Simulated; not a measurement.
# LiMnO₂: which moments are parallel?

LiMnO₂, tetragonal, space group I4₁md (No. 109). Collinear spins, LDA+U. Red arrows stand for moments up, blue ones for moments down; the arrows' direction in space is only a way to draw them. Other atoms are drawn small. Thin lines mark a cell that repeats in the calculation.

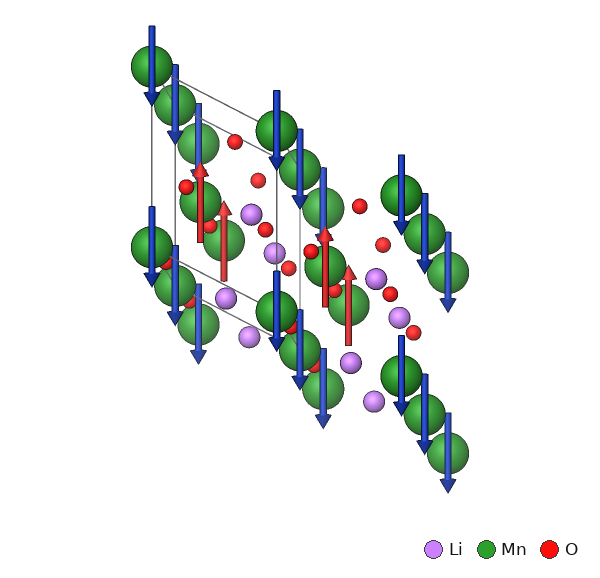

The Mn atoms carry 3.53 μB each, as the program attributes them to the atoms. Counted once each, as many moments point up as down, so the order is antiferromagnetic; the picture shows some atoms more than once. Seen from any one Mn atom, all four Mn at 2.94 Å are antiparallel; all four Mn at 4.09 Å are parallel; all eight Mn at 5.03 Å are antiparallel. Whether this order is the lowest in energy takes runs of other orders to tell.

Cost of the run (SCF, LDA+U, spin-polarised, LiMnO2, 8 atoms, k-mesh 10×10×10, cutoff 420 eV): 48 s of wall time on 4 threads of Arm Neoverse V1, shared host.
